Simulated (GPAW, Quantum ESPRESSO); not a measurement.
# Cu K ELNES/XANES of Cu2S (Fm-3m) from DFT, part 4 of 4

Aim: the Cu K edge of Cu2S (Fm-3m) by two routes, a Lanczos recursion (XSpectra) and a sum over empty bands (GPAW), to see which features are robust.

Quantum ESPRESSO 7.5 and GPAW 26.7.0; core-hole supercells, plane-wave PAW LDA.

So far. Step 9 (Ground state of the crystal (GPAW)): The mesh shows no gap, so the system is treated as a metal and the core electron is put at the Fermi level (neutral cell). Step 10 (Spectrum without a core hole, Cu atom 1 (GPAW)): Main maxima below 30 eV (height): 4.2 eV (1.12), 15.2 eV (1.56) and 26.8 eV (1.28). 

## 12. Spectrum with XCH, Cu atom 1 (GPAW)

Level of this step: X-ray absorption from dipole matrix elements to empty bands, plane-wave PAW LDA (GPAW).

The holes are 5.6 Å apart. The excited electron is kept in the cell, where it fills the lowest empty states and screens the hole. After the field has converged, empty bands are computed with the density fixed and the dipole matrix elements are summed.

The input, xas.py:

```python
import numpy as np
from ase import Atoms
from ase.parallel import parprint, paropen
from gpaw import GPAW, PW, FermiDirac, Mixer, MixerDif, setup_paths
from gpaw.test import gen
setup_paths.insert(0, '.')
gen('Cu', name='fch1s', xcname='LDA', corehole=(1, 0, 1), write_xml=True)
from gpaw.mpi import world
world.barrier()

atoms = Atoms('Cu8S4',
    cell=[[0, -5.552956, 0],
     [-5.552956, 0, 0],
     [0, 0, -5.552956]],
    scaled_positions=[[0.75, 0.75, 0.75],
     [0.25, 0.75, 0.25],
     [0.75, 0.25, 0.25],
     [0.25, 0.25, 0.75],
     [0.25, 0.25, 0.25],
     [0.75, 0.25, 0.75],
     [0.25, 0.75, 0.75],
     [0.75, 0.75, 0.25],
     [0, 0, 0],
     [0.5, 0, 0.5],
     [0, 0.5, 0.5],
     [0.5, 0.5, 0]],
    pbc=True)
atoms.calc = calc = GPAW(legacy_gpaw=True, mode=PW(500, force_complex_dtype=True), xc='LDA', setups={0: 'fch1s'},
    kpts={'size': (5, 5, 5), 'gamma': True}, occupations=FermiDirac(0.1),
    charge=-1, mixer=Mixer(0.1, 5, 50), maxiter=150,
    convergence={'density': 0.0001, 'eigenstates': 1e-6}, txt='scf.txt')
energy = atoms.get_potential_energy() + calc.get_reference_energy()
ef = calc.get_fermi_level()
out = dict(energy=energy, fermi=ef, forces=atoms.get_forces().tolist())
parprint(f'all-electron energy {energy:.4f} eV, Fermi level {ef:.4f} eV')
ev = np.array([[calc.get_eigenvalues(k, s) for k in range(len(calc.get_ibz_k_points()))] for s in range(calc.get_number_of_spins())])
out['homo'], out['lumo'], out['counts'] = ev[ev < ef].max(), ev[ev > ef].min(), sorted(set((ev < ef).sum((0, 2)).tolist()))
out['filled'] = (ev[:, 0] < ef).sum(1).tolist()

from ase.units import Ha
from gpaw.xas import dipole_matrix_elements
nb = int(calc.get_number_of_electrons() / 2) + 105
top, nb = nb, nb + 8 + nb // 12
nscf = calc.fixed_density(kpts={'size': (6, 6, 6), 'gamma': True}, nbands=nb,
    convergence={'bands': top, 'eigenstates': 5e-3}, maxiter=60, txt='nscf.txt')
cell = atoms.cell.array
ops = [cell.T @ U.T @ np.linalg.inv(cell.T) for U in nscf.wfs.kd.symmetry.op_scc]
E = np.arange(-6, 34, 0.1)
fwhm = np.interp(E, [4, 25], [1.55, 3.5])
Y, X, zero, highest = 0, 0, 1e9, 1e9
for spin in range(nscf.get_number_of_spins()):
    wfs = nscf.wfs
    mine = wfs.bd.get_slice()  # this rank's bands
    A = dipole_matrix_elements(wfs.setups[0])
    eps = np.zeros((wfs.kd.nibzkpts, nb))
    d = np.zeros((3, A.shape[1], wfs.kd.nibzkpts, nb), complex)
    for kpt in wfs.kpt_u:
        if kpt.s == spin and 0 in kpt.P_ani:
            eps[kpt.k, mine] = kpt.eps_n * Ha
            d[:, :, kpt.k, mine] = (kpt.weight * wfs.nspins / 2) ** 0.5 * np.inner(A, kpt.P_ani[0])
    world.sum(eps)
    world.sum(d)
    T = np.einsum('amkn,bmkn->abkn', d, d.conj()).real
    T = sum(np.einsum('ai,ijkn,bj->abkn', R, T, R) for R in ops) / len(ops)
    empty = eps > ef
    zero, highest = min(zero, eps[empty].min()), min(highest, eps[:, top - 1].min())
    lines = [(eps, T, empty)] if spin == 0 else lines + [(eps, T, empty)]
for eps, T, empty in lines:
    f = np.einsum('aakn->akn', T).reshape(3, -1)
    x = eps.ravel() - zero
    w = np.interp(x, E, fwhm) / 2.35482
    g = np.exp(-0.5 * ((E[:, None] - x) / w) ** 2) / (w * (2 * np.pi) ** 0.5)
    Y = Y + (f * empty.ravel()) @ g.T
    X = X + (f * ~empty.ravel()) @ g.T
out.update(E=E.round(2).tolist(), xas=Y.tolist(), xes=X.tolist(), zero=zero, valid=highest - zero, nk=len(eps), nb=nb)
for i in range(0, len(E), 10):
    parprint(f'{E[i]:7.2f}', *(f'{v:10.3e}' for v in Y[:, i]))
import json
with paropen('out.json', 'w') as f:
    json.dump(out, f)
```

On the command line:

```sh
OMP_NUM_THREADS=1 mpirun -n 4 gpaw python xas.py
```

Numbers of over 12 decimals in the logs are rounded to 6 here.

The program printed:

```text
Input parameters:
  charge: -1
  convergence: {density: 0.0001,
                eigenstates: 1e-06}
  kpts: {gamma: True,
         size: (5, 5, 5)}
  maxiter: 150
  mixer: {backend: pulay,
          beta: 0.1,
          method: separate,
          nmaxold: 5,
          weight: 50}
  mode: {ecut: 500.0,
         force_complex_dtype: True,
         name: pw}
  occupations: {fixmagmom: False,
                name: fermi-dirac,
                width: 0.1}
  setups: {0: fch1s}

Initialize ...

[... PAW data sets ...]

Reference energy: -393908.215408  # eV

Spin-paired calculation

[... convergence settings ...]
Symmetries present (total): 6
  [... symmetry matrices ...]

125 k-points: 5 x 5 x 5 Monkhorst-Pack grid
19 k-points in the irreducible part of the Brillouin zone
       k-points in crystal coordinates                weights
   0:     0.00000000    0.00000000    0.00000000          1/125
   1:     0.20000000    0.00000000   -0.20000000          6/125
   2:     0.20000000    0.00000000    0.00000000          6/125
   3:     0.20000000    0.20000000   -0.20000000          6/125
   4:     0.20000000    0.20000000    0.00000000          6/125
   5:     0.20000000    0.20000000    0.20000000          2/125
   6:     0.40000000   -0.20000000   -0.20000000          6/125
   7:     0.40000000    0.00000000   -0.40000000          6/125
   8:     0.40000000    0.00000000   -0.20000000         12/125
   9:     0.40000000    0.00000000    0.00000000          6/125
          ...
  18:     0.40000000    0.40000000    0.40000000          2/125

Wave functions: Plane wave expansion
  Cutoff energy: 500.000 eV
  Number of coefficients (min, max): 4325, 4385
  Pulay-stress correction: 0.000000 eV/Ang^3 (de/decut=0.000000)
  Using FFTW library
  Wavefunction extrapolation:
    Improved wavefunction reuse through dual PAW basis

Occupation numbers: Fermi-Dirac:
  width: 0.1000  # eV

Eigensolver
   Davidson(niter=2)

Densities:
  Coarse grid: 30*30*30 grid
  Fine grid: 60*60*60 grid
  Total Charge: 0.000000

Density mixing:
  Method: separate
  Backend: pulay
  Linear mixing parameter: 0.1
  old densities: 5
  Width of damping distribution: 1.1
  Damping of long wavelength oscillations: 50

[... Hamiltonian set-up ...]
Number of atoms: 12
Number of atomic orbitals: 88
Number of bands in calculation: 72
Number of valence electrons: 113
Bands to converge: occupied

... initialized

Initializing position-dependent things.

Density initialized from atomic densities
Creating initial wave functions:
  72 bands from LCAO basis set

                    S
           S
         Cu     Cu
             S
       Cu     Cu
                  S
         Cu     Cu
       Cu     Cu

Atomic positions and initial magnetic moments

Positions:
   0 Cu    -4.164717   -4.164717   -4.164717    ( 0.0000,  0.0000,  0.0000)
   1 Cu    -4.164717   -1.388239   -1.388239    ( 0.0000,  0.0000,  0.0000)
   2 Cu    -1.388239   -4.164717   -1.388239    ( 0.0000,  0.0000,  0.0000)
   3 Cu    -1.388239   -1.388239   -4.164717    ( 0.0000,  0.0000,  0.0000)
   4 Cu    -1.388239   -1.388239   -1.388239    ( 0.0000,  0.0000,  0.0000)
   5 Cu    -1.388239   -4.164717   -4.164717    ( 0.0000,  0.0000,  0.0000)
   6 Cu    -4.164717   -1.388239   -4.164717    ( 0.0000,  0.0000,  0.0000)
   7 Cu    -4.164717   -4.164717   -1.388239    ( 0.0000,  0.0000,  0.0000)
   8 S      0.000000    0.000000    0.000000    ( 0.0000,  0.0000,  0.0000)
   9 S      0.000000   -2.776478   -2.776478    ( 0.0000,  0.0000,  0.0000)
  10 S     -2.776478    0.000000   -2.776478    ( 0.0000,  0.0000,  0.0000)
  11 S     -2.776478   -2.776478    0.000000    ( 0.0000,  0.0000,  0.0000)

Unit cell:
           periodic     x           y           z      points  spacing
  1. axis:    yes    0.000000   -5.552956    0.000000    30     0.1851
  2. axis:    yes   -5.552956    0.000000    0.000000    30     0.1851
  3. axis:    yes    0.000000    0.000000   -5.552956    30     0.1851

  Lengths:   5.552956   5.552956   5.552956
  Angles:   90.000000  90.000000  90.000000

Effective grid spacing dv^(1/3) = 0.1851

iter:   1   -72.342231
iter:   2   -65.777350   -0.54  -1.21
iter:   3   -63.993935   -1.05  -1.46
iter:   4   -63.841372   -2.06  -1.63
iter:   5   -63.693958   -2.34  -1.72
iter:   6   -63.659918   -2.50  -2.14
iter:   7   -63.628459   -3.04  -2.30
iter:   8   -63.627719c  -2.90  -3.00
iter:   9   -63.621924c  -3.71  -2.98
iter:  10   -63.621725c  -5.12  -3.45
iter:  11   -63.621457c  -4.64  -3.69
iter:  12   -63.621471c  -5.09  -3.82
iter:  13   -63.621413c  -5.47  -3.92
iter:  14   -63.621423c  -6.20c -4.05c

Converged after 14 iterations.

Dipole moment: (-0.195030, -0.195030, -0.195030) |e|*Ang

Energy contributions relative to reference atoms: (reference = -393908.215408)

Kinetic:         -9.806397
Potential:       +1.608440
External:        +0.000000
XC:             -55.642168
Entropy (-ST):   -0.076275
Local:           +0.256840
SIC:             +0.000000
--------------------------
Free energy:    -63.659560
Extrapolated:   -63.621423

Showing only first 2 kpts
 Kpt  Band  Eigenvalues  Occupancy
  0    54      7.45811    1.99987
  0    55      7.45811    1.99987
  0    56      7.45811    1.99987
  0    57      8.93118    0.01212

  1    54      6.86792    2.00000
  1    55      7.32444    1.99997
  1    56      8.00129    1.97043
[...]
Fermi level: 8.42121

No gap
No difference between direct/indirect transitions

Forces in eV/Ang:
  0 Cu   -0.00000   -0.00000   -0.00000
  1 Cu   -0.00000   -0.00000   -0.00000
  2 Cu   -0.00000   -0.00000   -0.00000
  3 Cu   -0.00000   -0.00000   -0.00000
  4 Cu    0.00000    0.00000    0.00000
  5 Cu    0.00001   -0.00000   -0.00000
  6 Cu   -0.00000    0.00001   -0.00000
  7 Cu   -0.00000   -0.00000    0.00001
  8 S    -0.18480   -0.18480   -0.18480
  9 S    -0.18479    0.18480    0.18480
 10 S     0.18480   -0.18479    0.18480
 11 S     0.18480    0.18480   -0.18479
Scalar-relativistic atomic LDA calculation for Cu (Copper, Z=29)
Core hole in 1s state (1s occupation: 1.0)
600 radial gridpoints.
|------------------------------------------------|
|------------------------------------------------|
[... the atom generator's iteration count ...]

Energy contributions:
-------------------------
Kinetic:    +1336.692400
XC:           -57.131451
Potential:  -2600.779951
-------------------------
Total:      -1321.219003

state      eigenvalue         ekin         rmax
-----------------------------------------------
1s^1.0 :  -337.058981   426.036309        0.034
2s^2.0 :   -41.859242    83.018235        0.193
2p^6.0 :   -37.118937    82.366106        0.153
3s^2.0 :    -4.941495    18.413630        0.596
3p^6.0 :    -3.402187    16.582998        0.594
3d^10.0:    -0.747943    11.230631        0.562
4s^1.0 :    -0.517664     1.791433        2.006
4p^0.0 :    -0.294182     1.077284        2.520
-----------------------------------------------
(units: Bohr and Hartree)

Generating PAW setup
Kinetic energy of the core from tauc = 1233.538363
Cutoffs:
rc(s)=2.200
rc(p)=2.200
rc(d)=2.000
rc(vbar)=1.800
rc(comp)=2.000
rc(nct)=2.200

Kinetic energy of the core states: 1222.594660
Charge: 1.0
Core electrons: 17.0
Valence electrons: 11.0
Pseudo-core charge: 0.267927
Shape function alpha=2.500
Pseudo-electron charge 3.306954
state    eigenvalue         norm
--------------------------------
4s(1) :    -0.517664     1.110086
*s    :     0.482336
4p(0) :    -0.294182     1.012069
*p    :     0.705818
3d(10):    -0.747943     0.192894
*d    :     0.252057
--------------------------------

Diagonalizing with gridspacing h=0.050

state   all-electron     PAW
-------------------------------
4s:      -0.517664    -0.517809
4p:      -0.294182    -0.294289
3d:      -0.747943    -0.748405
*f:                   -0.018700
-------------------------------
all-electron energy -393971.8368 eV, Fermi level 8.4212 eV
[...]
31.00  1.610e-07  1.610e-07  1.610e-07
  32.00  1.520e-07  1.520e-07  1.520e-07
  33.00  1.289e-07  1.289e-07  1.289e-07
```

The Cu K spectrum, Cu atom 1, excited-electron core hole (neutral cell) (energy from the lowest empty level; intensity scaled to a mean of 1 over the first 20 eV):

```
E (eV)  intensity
  -2.0       0.00
  -0.5       0.07
   1.0       0.49
   2.5       1.04
   4.0       1.05
   5.5       0.76
   7.0       0.98
   8.5       0.98
  10.0       1.23
  11.5       1.34
  13.0       1.36
  14.5       1.27
  16.0       0.99
  17.5       0.78
  19.0       0.84
  20.5       0.96
  22.0       0.98
  23.5       1.02
  25.0       1.08
  26.5       1.03
  28.0       0.87
  29.5       0.83
```

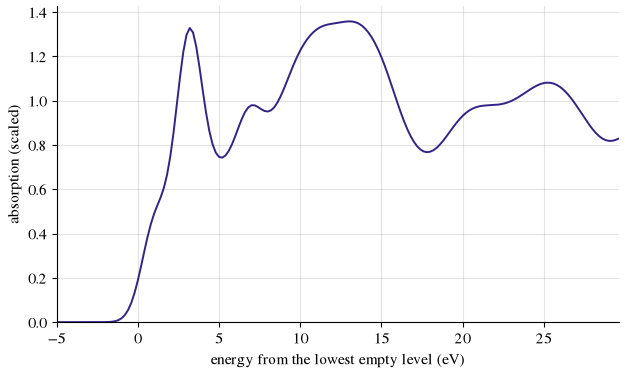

The Cu K edge, Cu atom 1, excited-electron core hole (neutral cell): main maxima at 3.2, 13.0 and 25.2 eV.

Main maxima below 29 eV (height): 3.2 eV (1.33), 7.0 eV (0.98), 13.0 eV (1.36) and 25.2 eV (1.08). 

The total-energy difference is 8992.07 eV. With the free-atom term of -29.79 eV for this edge, the photon energy is 8962.28 eV.

## 13. The two programs side by side

The line shapes differ (Lorentzian half width 0.78 eV up to 4 eV, rising linearly to 1.75 eV at 25 eV (not a setting of the program: the run's 0.4 eV curve was folded afterwards with a further Lorentzian), against Gaussian full width 1.55 eV up to 4 eV, rising linearly to 3.5 eV at 25 eV), so both get a further Gaussian of 1.5 eV full width before they are compared; the Lorentzian tails remain.

```
E (eV)  XSpectra  GPAW
 -2.00      0.10  0.00
 -1.25      0.14  0.03
 -0.50      0.22  0.11
  0.25      0.35  0.28
  1.00      0.50  0.48
  1.75      0.66  0.71
  2.50      0.85  1.00
  3.25      0.98  1.15
  4.00      0.95  1.04
  4.75      0.87  0.86
  5.50      0.86  0.81
  6.25      0.92  0.88
  7.00      0.96  0.95
  7.75      0.99  0.97
  8.50      1.03  1.01
  9.25      1.11  1.10
 10.00      1.19  1.21
 10.75      1.24  1.29
 11.50      1.27  1.33
 12.25      1.29  1.35
 13.00      1.29  1.35
 13.75      1.27  1.32
 14.50      1.23  1.25
 15.25      1.16  1.14
 16.00      1.07  0.99
 16.75      0.99  0.87
 17.50      0.95  0.80
 18.25      0.94  0.80
 19.00      0.96  0.84
 19.75      1.02  0.90
 20.50      1.05  0.95
 21.25      1.06  0.97
 22.00      1.05  0.98
 22.75      1.06  1.00
 23.50      1.08  1.02
 24.25      1.11  1.05
 25.00      1.12  1.07
 25.75      1.10  1.06
 26.50      1.07  1.02
 27.25      1.03  0.95
 28.00      1.00  0.88
 28.75      0.97  0.84
 29.50      0.95  0.83
```

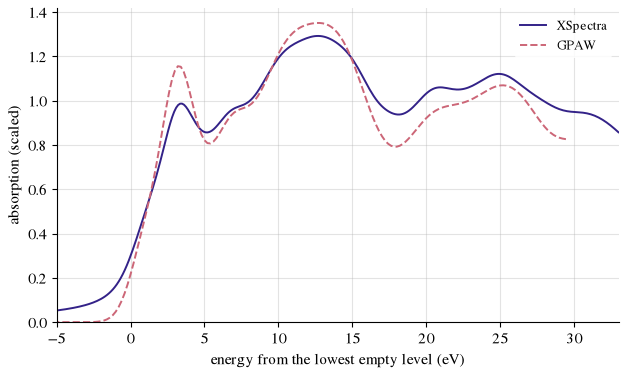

XSpectra and GPAW after a common extra broadening.

```
                                                                           XSpectra         GPAW
                                                k mesh of the spectrum        4×4×4        6×6×6
                                                           cutoff (eV)          830          500
highest intensity below 24 eV after the common broadening, eV (height)  12.7 (1.29)  12.6 (1.35)
                                    zero, corrected photon energy (eV)       8966.5       8962.3
                                    core time, hole field and spectrum       11 min            –
```

## 14. What the core hole does

XSpectra's curves. Both curves are counted from their own zero, so only the shift of weight within the empty states shows.

```
E (eV)  no hole   XCH
  -2.0     0.08  0.10
  -1.0     0.10  0.15
   0.0     0.15  0.28
   1.0     0.26  0.51
   2.0     0.43  0.68
   3.0     0.60  1.07
   4.0     0.87  0.94
   5.0     0.91  0.83
   6.0     0.80  0.89
   7.0     0.83  0.99
   8.0     0.93  0.97
   9.0     1.01  1.08
  10.0     1.07  1.20
  11.0     1.11  1.26
  12.0     1.35  1.29
  13.0     1.41  1.30
  14.0     1.35  1.26
  15.0     1.47  1.20
  16.0     1.49  1.06
  17.0     1.27  0.96
  18.0     1.12  0.92
  19.0     1.10  0.95
  20.0     1.18  1.05
  21.0     1.22  1.07
  22.0     1.18  1.04
  23.0     1.21  1.06
  24.0     1.26  1.10
  25.0     1.30  1.14
  26.0     1.32  1.09
  27.0     1.32  1.04
  28.0     1.29  1.00
  29.0     1.24  0.95
  30.0     1.18  0.95
  31.0     1.14  0.95
  32.0     1.16  0.91
```

With each curve scaled to its own mean, the area from −2 to 6 eV with the hole is 4.9 against 3.8, and the centre of weight from −1 to 20 eV moves by -1.0 eV: the hole pulls the absorber's empty states down.

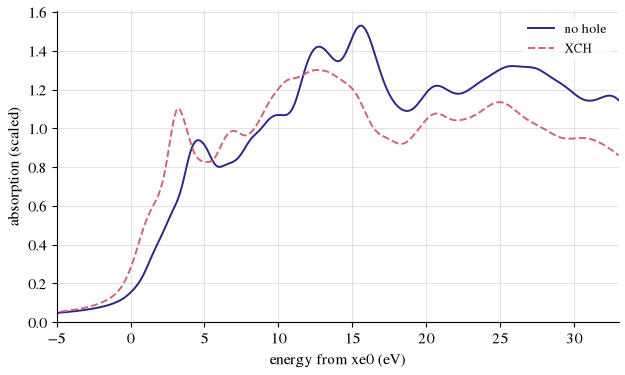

The Cu K edge with and without the core hole, each from its own zero; the highest intensity below 24 eV lies at 12.6 eV with the hole.

## 15. Runs not followed above

These runs aren't followed: redraws of a spectrum that repeat one shown, runs with a planted fault or a state judged unsound, or a program's part that gave no sound spectrum.

| program | step | status | elapsed |
| --- | --- | --- | --- |
| Quantum ESPRESSO | no core hole, redrawn | converged | 3.8 s |
| Quantum ESPRESSO | spectrum with XCH, redrawn | converged | 1.2 s |

## 16. Outcome

```yaml
absorber_and_edge: Cu K, atom 1 of the ground-state input (counted from 1)
surroundings: 4 S at 2.40 Å (tetrahedral, site symmetry -43m)
highest_intensity_below_24_ev_xspectra_narrow_line: 12.6 eV above the zero, height 1.30
photon_energy_of_the_zero_with_the_added_terms: 8966.5 eV (raw 8996.3 eV; LDA puts this hole about 18 eV below PBE, itself good to a few eV)
```

In words: The two programs agree closely: 8 % r.m.s. remains over the first 14 eV after a relative shift of 0.0 eV, and their photon-energy zeros differ by 4.2 eV. An offset of the zeros of this size is more than meshes or line shapes can give; the atomic core treatment of the two data sets is the likely place. In XSpectra the Cu K edge of atom 1, with 4 S at 2.40 Å (tetrahedral, site symmetry -43m), has its highest intensity of the first 24 eV at 12.6 eV above the zero, near 8979 eV in photon energy (LDA puts this hole about 18 eV below PBE, itself good to a few eV), 1.3 times the mean level of the first 20 eV (Lorentzian half width 0.78 eV up to 4 eV, rising linearly to 1.75 eV at 25 eV (not a setting of the program: the run's 0.4 eV curve was folded afterwards with a further Lorentzian)). In XSpectra: With each curve scaled to its own mean, the area from −2 to 6 eV with the hole is 4.9 against 3.8, and the centre of weight from −1 to 20 eV moves by -1.0 eV: the hole pulls the absorber's empty states down. In GPAW: With each curve scaled to its own mean, the area from −2 to 6 eV with the hole is 4.9 against 3.7, and the centre of weight from −1 to 20 eV moves by -1.1 eV: the hole pulls the absorber's empty states down. The quadrupole part peaks at 3.2 eV with 0.2 % of the dipole spectrum's mean level. 3 further runs of this session are left out of this account as redundant. The unit cell's mesh shows no gap over 0.35 eV. That is right for a metallic compound; for a small-gap or correlated insulator it would be the fault of the functional or of the assumed magnetic order, and the hole would be screened too well. The holes are only 5.6 Å apart, so the shape is probably not converged with cell size; no larger cell was run here. The structure is a computed Materials Project entry and may be a hypothetical form.

[Banner, clock and machine lines of the logs are left out without a mark of their own.]

[Logs are printed without paths, hosts, clocks, repeated set-up lines and the standing remarks that a program may print on its own settings, such as how far it seeks lower states.]

[Hosts, paths, dates, database ids (printed as entryN), source tags and the programs' standing remarks are cut or masked in the printed files.]

[Lists of maxima count a maximum above −3 eV only where it reaches 4 % of the highest in the window and stands out from its surroundings by 2 % of it (1.5 % where it reaches 55 %); shoulders and weaker maxima are passed over, and of the rest the first, up to two pre-edge ones and the few strongest are named.]
